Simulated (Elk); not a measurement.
## BaS (Fm-3m): optical spectra by all-electron TDDFT kernels and BSE

Can a cheap TDDFT kernel stand in for the Bethe-Salpeter equation in BaS (Fm-3m)?

Main program and level: Elk 11.2.3 (patched build); PBE with a scissors shift, linear response and BSE, all-electron APW+lo.

## Step 1: The starting structure

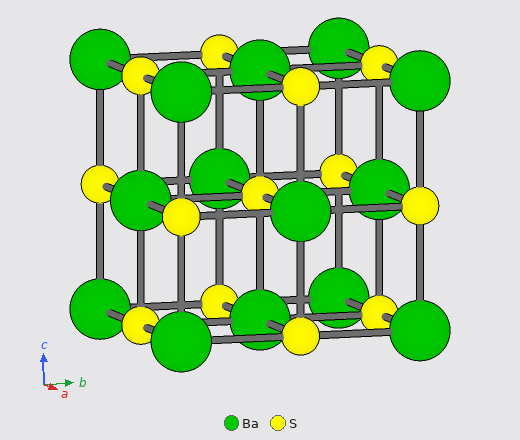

The starting structure, seen slightly off an axis (barium green, sulfur yellow). This picture shows the conventional cell, with its axes. Some periodic images of atoms are drawn too.

The cell and positions come from the Crystallography Open Database and are kept as given unless a step says otherwise. Spin-orbit coupling is left out unless a step names it.

## Step 2: Ground state

elk.in reads:

```
tasks
  0

xctype
  20

rgkmax
  8.5

gmaxvr
  18.0

lmaxapw
  10

lmaxo
  8

nxlo
  2

lorbcnd
  .true.

autolinengy
  .true.

tshift
  .false.

ngridk
  6 6 6

swidth
  0.0005

maxscl
  80

sppath
  './'

avec
  0.0000000000 6.0353128105 6.0353128105
  6.0353128105 0.0000000000 6.0353128105
  6.0353128105 6.0353128105 0.0000000000

atoms
  2
  'Ba.in'
  1
  0.0000000000 0.0000000000 0.0000000000
  'S.in'
  1
  0.5000000000 0.5000000000 0.5000000000
```

On the command line:

```console
$ OMP_NUM_THREADS=16 elk > log
```

Numbers of over 12 decimals in the logs are rounded to 6 here.

The log of the run:

```text
┌─────────────────────────┐
│ Elk code version 11.2.3 │
└─────────────────────────┘

All units are atomic (Hartree, Bohr, etc.)

┌─────────────────────────────────────────────────┐
│ Ground-state run starting from atomic densities │
└─────────────────────────────────────────────────┘

Lattice vectors :
   0.000000000       6.035312810       6.035312810
   6.035312810       0.000000000       6.035312810
   6.035312810       6.035312810       0.000000000

Reciprocal lattice vectors :
 -0.5205351822      0.5205351822      0.5205351822
  0.5205351822     -0.5205351822      0.5205351822
  0.5205351822      0.5205351822     -0.5205351822

Unit cell volume      :    439.6725469
Brillouin zone volume :   0.5641703472

Muffin-tin inner radius fraction :   0.1000000000E-01

Nuclei treated as point charges

Species : 1 (Ba)
 parameters loaded from : Ba.in
 name : barium
 nuclear charge    :   -56.00000000
 electronic charge :    56.00000000
 atomic mass :    250331.8071
 muffin-tin radius :    2.800000000
 number of radial points in muffin-tin :   1393
 inner part over the whole radius :   0.9950032293E-02
 number on inner part of muffin-tin    :    996
 approximate nuclear radius :   0.9171481901E-04
 number of mesh points to nuclear radius :    504
 atomic positions (lattice), magnetic fields (Cartesian) :
  1 :   0.00000000  0.00000000  0.00000000    0.00000000  0.00000000  0.00000000

Species : 2 (S)
 parameters loaded from : S.in
 name : sulphur
 nuclear charge    :   -16.00000000
 electronic charge :    16.00000000
 atomic mass :    58450.91931
 muffin-tin radius :    2.200000000
 number of radial points in muffin-tin :    793
 inner part over the whole radius :   0.9890556315E-02
 number on inner part of muffin-tin    :    554
 approximate nuclear radius :   0.6195814986E-04
 number of mesh points to nuclear radius :    251
 atomic positions (lattice), magnetic fields (Cartesian) :
  1 :   0.50000000  0.50000000  0.50000000    0.00000000  0.00000000  0.00000000

Total number of atoms per unit cell :    2
Total muffin-tin volume :    136.5545607
 ratio of muffin-tin to unit cell volume :   0.3105824133

Spin treatment :
 spin-unpolarised

Number of Bravais lattice symmetries :   48
Number of crystal symmetries         :   48
Crystal has inversion symmetry
Real symmetric eigensolver will be used

k-point grid :      6     6     6
k-point offset :    0.000000000       0.000000000       0.000000000
k-point set is reduced with full crystal symmetry group
Total number of k-points :       16

Muffin-tin radius times maximum |G+k| :    8.500000000
 using average radius
Maximum |G+k| for APW functions       :    3.400000000
Maximum (1/2)|G+k|²                   :    5.780000000
Maximum |G| for potential and density :    18.00000000
Constant for pseudocharge density :   13
 order of it for each species :   20  20
[...]
│ Loop number : 1 │
└─────────────────┘

Energies :
 Fermi                       :    -0.91382054290797E-03
 sum of occupied eigenvalues :     -5242.3045820119
 electron kinetic            :      9089.4785320379
 core electron kinetic       :      8811.5186352474
 Coulomb                     :     -17404.667521332
 Coulomb potential           :     -14031.512051476
 nuclear-nuclear             :     -725.09304963374
 electron-nuclear            :     -19337.230260266
 Hartree                     :      2657.6557885678
 Madelung                    :     -10388.911495594
 xc potential                :     -300.27106257397
 exchange                    :     -220.49228904880
 correlation                 :     -3.674295
 electron entropic           :    -0.10565601448627E-11
 total energy                :     -8539.3555731725

Difference between fixed linearisation and Fermi energies (dlefe) :  -0.2142953416

Density of states at Fermi energy :   0.1998979494E-06
 (states/Hartree/unit cell)

Estimated indirect band gap :   0.1155998227
 from k-point 1 to k-point 13
Estimated direct band gap   :   0.1169585708
 at k-point 13

Charges :
 core                        :    46.00000000
 valence                     :    26.00000000
 interstitial                :    3.632094707
 muffin-tins (core leakage)
  species : 1 (Ba)
   atom 1                    :    53.55936976     (  0.5099484028E-05)
  species : 2 (S)
   atom 1                    :    14.80853554     (  0.6894895243E-04)
 total in muffin-tins        :    68.36790529
 total calculated charge     :    71.99988573
 total charge                :    72.00000000
 error                       :   0.1142675022E-03

[... loops left out ...]

┌──────────────────┐
│ Loop number : 16 │
└──────────────────┘

Energies :
 Fermi                       :     0.168365
 sum of occupied eigenvalues :     -5232.8359046026
 electron kinetic            :      9089.2427993786
 core electron kinetic       :      8811.0148036290
 Coulomb                     :     -17403.889081744
 Coulomb potential           :     -14029.809032360
 nuclear-nuclear             :     -725.09304963374
 electron-nuclear            :     -19337.070869125
 Hartree                     :      2658.2748370145
 Madelung                    :     -10388.984565564
 xc potential                :     -292.26967162089
 exchange                    :     -220.40090238071
 correlation                 :     -3.677058
 electron entropic           :    -0.10231695849334E-11
 total energy                :     -8538.7242422685

Difference between fixed linearisation and Fermi energies (dlefe) :  -0.1974130175

Density of states at Fermi energy :   0.1998886853E-06
 (states/Hartree/unit cell)

Estimated indirect band gap :   0.8117503853E-01
 from k-point 1 to k-point 13
Estimated direct band gap   :   0.8503297934E-01
 at k-point 13

Charges :
 core                        :    46.00000000
 valence                     :    26.00000000
 interstitial                :    3.780122050
 muffin-tins (core leakage)
  species : 1 (Ba)
   atom 1                    :    53.68431191     (  0.5057001950E-05)
  species : 2 (S)
   atom 1                    :    14.53556604     (  0.7019514949E-04)
 total in muffin-tins        :    68.21987795
 total calculated charge     :    71.99988933
 total charge                :    72.00000000
 error                       :   0.1106719565E-03

┌──────────────────────────────┐
│ Self-consistent loop stopped │
└──────────────────────────────┘

Wrote STATE.OUT
```

Elapsed: 10 s, on 16 threads of Arm Neoverse V1, shared host; peak memory 0.37 GiB; 42 s of CPU time.

Gap 2.21 eV, least direct gap 2.31 eV on this mesh.

## Step 3: TB09 potential

The TB09 potential is fitted to give wider gaps than a GGA at the cost of a density functional; the difference of the two least direct gaps sets the scissors shift.

elk.in: that of step 2 with these lines changed.

```diff
@@ -4,3 +4,3 @@
 xctype
-  20
+  100 208 12
 
@@ -18,9 +18,3 @@
 
-nxlo
-  2
-
 lorbcnd
-  .true.
-
-autolinengy
   .true.
@@ -37,3 +31,12 @@
 maxscl
-  80
+  35
+
+mixtype
+  3
+
+epspot
+  1.e-5
+
+epsengy
+  1.0
```

On the command line:

```console
$ OMP_NUM_THREADS=16 elk > log
```

The log of the run:

```text
┌─────────────────────────┐
│ Elk code version 11.2.3 │
└─────────────────────────┘

All units are atomic (Hartree, Bohr, etc.)

┌─────────────────────────────────────────────────┐
│ Ground-state run starting from atomic densities │
└─────────────────────────────────────────────────┘

Lattice vectors :
   0.000000000       6.035312810       6.035312810
   6.035312810       0.000000000       6.035312810
   6.035312810       6.035312810       0.000000000

Reciprocal lattice vectors :
 -0.5205351822      0.5205351822      0.5205351822
[...]
valence                     :    26.00000000
 interstitial                :    3.665684097
 muffin-tins (core leakage)
  species : 1 (Ba)
   atom 1                    :    53.70177254     (  0.4660969545E-05)
  species : 2 (S)
   atom 1                    :    14.63254337     (  0.6447612230E-04)
 total in muffin-tins        :    68.33431590
 total calculated charge     :    71.99988628
 total charge                :    72.00000000
 error                       :   0.1137169843E-03

Tran-Blaha '09 constant c :    1.261101229

┌──────────────────────────────┐
│ Self-consistent loop stopped │
└──────────────────────────────┘

Wrote STATE.OUT
[key lines of the parts left out:]
total energy                :     -8314.3948639221
```

It took 38 s on 16 threads; peak memory 0.5 GiB.

Gap 3.24 eV, least direct gap 3.31 eV on this mesh. The potential's own target was not met, but the gap had settled. The shift taken is 1.000 eV.

## Step 4: Shifted mesh for spectra

Spectra converge faster on a mesh shifted off the symmetry points, so the states are solved again there.

elk.in: that of step 3 with these lines changed.

```diff
@@ -4,3 +4,3 @@
 xctype
-  100 208 12
+  20
 
@@ -18,3 +18,9 @@
 
+nxlo
+  2
+
 lorbcnd
+  .true.
+
+autolinengy
   .true.
@@ -24,4 +30,7 @@
 
+spinorb
+  .true.
+
 ngridk
-  6 6 6
+  4 4 4
 
@@ -31,12 +40,9 @@
 maxscl
-  35
+  80
 
-mixtype
-  3
+vkloff
+  0.05 0.15 0.25
 
-epspot
-  1.e-5
-
-epsengy
-  1.0
+nempty
+  10
```

On the command line:

```console
$ OMP_NUM_THREADS=16 elk > log
```

The log of the run:

```text
┌─────────────────────────┐
│ Elk code version 11.2.3 │
└─────────────────────────┘

All units are atomic (Hartree, Bohr, etc.)

┌─────────────────────────────────────────────────┐
│ Ground-state run starting from atomic densities │
└─────────────────────────────────────────────────┘

Lattice vectors :
   0.000000000       6.035312810       6.035312810
   6.035312810       0.000000000       6.035312810
   6.035312810       6.035312810       0.000000000

Reciprocal lattice vectors :
 -0.5205351822      0.5205351822      0.5205351822
[...]
error                       :   0.1002504508E-03

Moments :
 interstitial                :  -0.6949706476E-26  0.3701563952E-25  0.3520288214E-25
 muffin-tins
  species : 1 (Ba)
   atom 1                    :  -0.7382927635E-25  0.1133487493E-24 -0.2996700380E-25
  species : 2 (S)
   atom 1                    :  -0.1379818626E-25  0.3491417831E-25  0.2315599097E-26
 total in muffin-tins        :  -0.8762746261E-25  0.1482629277E-24 -0.2765140470E-25
 total moment                :  -0.9457716908E-25  0.1852785672E-24  0.7551477431E-26

┌──────────────────────────────┐
│ Self-consistent loop stopped │
└──────────────────────────────┘

Wrote STATE.OUT
[key lines of the parts left out:]
total energy                :     -8538.7269281817
```

Run time: 50 s. Hardware: 16 threads; peak memory 0.89 GiB.

Gap 2.22 eV, least direct gap 2.28 eV on this mesh.

## Step 5: Independent particles

The simplest spectrum: a sum over transitions, no local fields.

elk.in: that of step 4 with these lines changed.

```diff
@@ -1,3 +1,4 @@
 tasks
-  0
+  120
+  121
 
@@ -36,8 +37,2 @@
 
-swidth
-  0.0005
-
-maxscl
-  80
-
 vkloff
@@ -47,2 +42,20 @@
   10
+
+swidth
+  0.00551
+
+scissor
+  0.03673
+
+gmaxrf
+  2.5
+
+wplot
+  246 100 0
+  0.0 0.4525
+
+optcomp
+  1 1
+  2 2
+  3 3
```

On the command line:

```console
$ OMP_NUM_THREADS=16 elk > log
```

The log of the run:

```text
┌─────────────────────────────────┐
│ Elk code version 11.2.3 started │
└─────────────────────────────────┘

Info(readinput): the functional depends on the density's gradient
 muffin-tin radial points multiplied by    2.00000
 (not where nrmtscf is given)

┌────────────────────┐
│ Current task : 120 │
└────────────────────┘

Warning(chksvso): spin-orbit splittings by the second variation are low [figures from our tests cut]: local-orbitals by j (lorbdm 7 and 8, zora) mend levels alone

Warning(init1): few empty states an atom for a second variation :    10.00000000
[...]
Warning(chksvso): spin-orbit splittings by the second variation are low [figures from our tests cut]: local-orbitals by j (lorbdm 7 and 8, zora) mend levels alone

Warning(init1): few empty states an atom for a second variation :    10.00000000
 they are its basis, with spin, DFT+U, afieldc (12 by default), in Hartree-Fock and RDMFT; 30 and more for pressures
Info(dielectric): 1 of 64 k-points
Info(dielectric): 10 of 64 k-points
[... further progress lines ...]

Info(dielectric):
 dielectric tensor written to EPSILON_ij.OUT
 optical conductivity written to SIGMA_ij.OUT
 for components
  i = 1, j = 1
  i = 2, j = 2
  i = 3, j = 3

┌──────────────────┐
│ Elk code stopped │
└──────────────────┘
```

It took 4 s on 16 threads; peak memory 0.48 GiB.

ε(0) = 4.70, tallest peak 7.72 at 7.51 eV.

## Step 6: RPA with local fields

Local fields come in through the Hartree kernel.

elk.in: that of step 5 with these lines changed.

```diff
@@ -1,4 +1,3 @@
 tasks
-  120
-  121
+  320
 
@@ -50,3 +49,3 @@
 gmaxrf
-  2.5
+  1.5
 
@@ -60,2 +59,5 @@
   3 3
+
+fxctype
+  1
```

On the command line:

```console
$ OMP_NUM_THREADS=16 elk > log
```

The log of the run:

```text
┌─────────────────────────────────┐
│ Elk code version 11.2.3 started │
└─────────────────────────────────┘

Info(readinput): the functional depends on the density's gradient
 muffin-tin radial points multiplied by    2.00000
 (not where nrmtscf is given)

┌────────────────────┐
│ Current task : 320 │
└────────────────────┘

Warning(chksvso): spin-orbit splittings by the second variation are low [figures from our tests cut]: local-orbitals by j (lorbdm 7 and 8, zora) mend levels alone

Warning(init1): few empty states an atom for a second variation :    10.00000000
[...]
Info(tddftlr): 1 of 64 k-points
Info(tddftlr): 10 of 64 k-points
[... further progress lines ...]

Info(tddftlr):
 Dielectric tensor written to EPSILON_TDDFT_ij.OUT
 Inverse written to EPSINV_TDDFT_ij.OUT
 Macroscopic part written to EPSM_TDDFT_ij.OUT
 for components
  i = 1, j = 1
  i = 2, j = 2
  i = 3, j = 3

 Faraday angle parameters Δδ and Δβ written to FARADAY.OUT
 MOKE Kerr angle written to KERR_TDDFT.OUT
 Magnetic linear dichroism (MLD) spectrum written to MLD.OUT

 Note that the q-vector is zero and therefore the head of the
 tensor is a 3 × 3 matrix and the wings are 3 × ngrf matrices

┌──────────────────┐
│ Elk code stopped │
└──────────────────┘
```

Wall time 9.3 s (16 threads); peak memory 0.71 GiB; 2 min of CPU time.

ε(0) = 4.07, tallest peak 6.93 at 7.51 eV.

## Step 7: Bootstrap kernel

The bootstrap kernel is long-ranged and tied to the screening, and can bind an exciton.

elk.in: that of step 6 with these lines changed.

```diff
@@ -61,3 +61,3 @@
 fxctype
-  1
+  210
```

On the command line:

```console
$ OMP_NUM_THREADS=16 elk > log
```

The log of the run:

```text
┌─────────────────────────────────┐
│ Elk code version 11.2.3 started │
└─────────────────────────────────┘

Info(readinput): the functional depends on the density's gradient
 muffin-tin radial points multiplied by    2.00000
 (not where nrmtscf is given)

┌────────────────────┐
│ Current task : 320 │
└────────────────────┘

Warning(chksvso): spin-orbit splittings by the second variation are low [figures from our tests cut]: local-orbitals by j (lorbdm 7 and 8, zora) mend levels alone

Warning(init1): few empty states an atom for a second variation :    10.00000000
[...]
Info(tddftlr): done 10 bootstrap iterations
 head of matrix v⁻¹⸍² f_xc v⁻¹⸍² :   0.1731434279
  multiplied by -4π gives α :   -2.175784485

Info(tddftlr):
 Dielectric tensor written to EPSILON_TDDFT_ij.OUT
 Inverse written to EPSINV_TDDFT_ij.OUT
 Macroscopic part written to EPSM_TDDFT_ij.OUT
 for components
  i = 1, j = 1
  i = 2, j = 2
  i = 3, j = 3

 Faraday angle parameters Δδ and Δβ written to FARADAY.OUT
 MOKE Kerr angle written to KERR_TDDFT.OUT
 Magnetic linear dichroism (MLD) spectrum written to MLD.OUT

 Note that the q-vector is zero and therefore the head of the
 tensor is a 3 × 3 matrix and the wings are 3 × ngrf matrices

┌──────────────────┐
│ Elk code stopped │
└──────────────────┘
```

The job ended after 9.7 s (16 threads; peak memory 0.72 GiB).

ε(0) = 4.62, tallest peak 7.68 at 6.66 eV.

## Step 8: Adiabatic LDA kernel

A local kernel lacks the 1/q² term that binds excitons in a solid.

elk.in: that of step 7 with these lines changed.

```diff
@@ -61,3 +61,3 @@
 fxctype
-  210
+  3
```

On the command line:

```console
$ OMP_NUM_THREADS=16 elk > log
```

The log of the run:

```text
┌─────────────────────────────────┐
│ Elk code version 11.2.3 started │
└─────────────────────────────────┘

Info(readinput): the functional depends on the density's gradient
 muffin-tin radial points multiplied by    2.00000
 (not where nrmtscf is given)

┌────────────────────┐
│ Current task : 320 │
└────────────────────┘

Warning(chksvso): spin-orbit splittings by the second variation are low [figures from our tests cut]: local-orbitals by j (lorbdm 7 and 8, zora) mend levels alone

Warning(init1): few empty states an atom for a second variation :    10.00000000
[...]
Info(tddftlr): 1 of 64 k-points
Info(tddftlr): 7 of 64 k-points
[... further progress lines ...]

Info(tddftlr):
 Dielectric tensor written to EPSILON_TDDFT_ij.OUT
 Inverse written to EPSINV_TDDFT_ij.OUT
 Macroscopic part written to EPSM_TDDFT_ij.OUT
 for components
  i = 1, j = 1
  i = 2, j = 2
  i = 3, j = 3

 Faraday angle parameters Δδ and Δβ written to FARADAY.OUT
 MOKE Kerr angle written to KERR_TDDFT.OUT
 Magnetic linear dichroism (MLD) spectrum written to MLD.OUT

 Note that the q-vector is zero and therefore the head of the
 tensor is a 3 × 3 matrix and the wings are 3 × ngrf matrices

┌──────────────────┐
│ Elk code stopped │
└──────────────────┘
```

Run time: 12 s. Hardware: 16 threads; peak memory 0.72 GiB.

ε(0) = 4.21, tallest peak 6.85 at 7.51 eV.

## Step 9: Inverse dielectric matrix

The static inverse dielectric matrix screens the electron-hole attraction in the next steps.

elk.in: that of step 8 with these lines changed.

```diff
@@ -1,3 +1,3 @@
 tasks
-  320
+  180
 
@@ -49,3 +49,3 @@
 gmaxrf
-  1.5
+  2.5
 
@@ -59,5 +59,2 @@
   3 3
-
-fxctype
-  3
```

On the command line:

```console
$ OMP_NUM_THREADS=16 elk > log
```

The log of the run:

```text
┌─────────────────────────────────┐
│ Elk code version 11.2.3 started │
└─────────────────────────────────┘

Info(readinput): the functional depends on the density's gradient
 muffin-tin radial points multiplied by    2.00000
 (not where nrmtscf is given)

┌────────────────────┐
│ Current task : 180 │
└────────────────────┘

Warning(chksvso): spin-orbit splittings by the second variation are low [figures from our tests cut]: local-orbitals by j (lorbdm 7 and 8, zora) mend levels alone

Warning(init1): few empty states an atom for a second variation :    10.00000000
 they are its basis, with spin, DFT+U, afieldc (12 by default), in Hartree-Fock and RDMFT; 30 and more for pressures

Info(epsinv): 1 of 8 q-points
Info(epsinv): 2 of 8 q-points
[... further progress lines ...]

Info(writeepsinv):
 inverse RPA dielectric function, ϵ⁻¹(G,G',q,w), written to EPSINV.OUT

┌──────────────────┐
│ Elk code stopped │
└──────────────────┘
```

Wall time 1.8 min (16 threads); peak memory 0.72 GiB.

(Continued in part 2 of 2.)

[Paths, hosts, dates, memory and timing lines, banners, echoed tables and standing remarks are left out of the program output.]

[Logs are printed without paths, hosts, clocks, repeated set-up lines and the standing remarks that a program may print on its own settings, such as how far it seeks lower states.]

[Runs of the session that timed out or met a known fault of the program may be left out.]

[Hosts, paths, dates, database ids (printed as entryN), source tags and the programs' standing remarks are cut or masked in the printed files.]
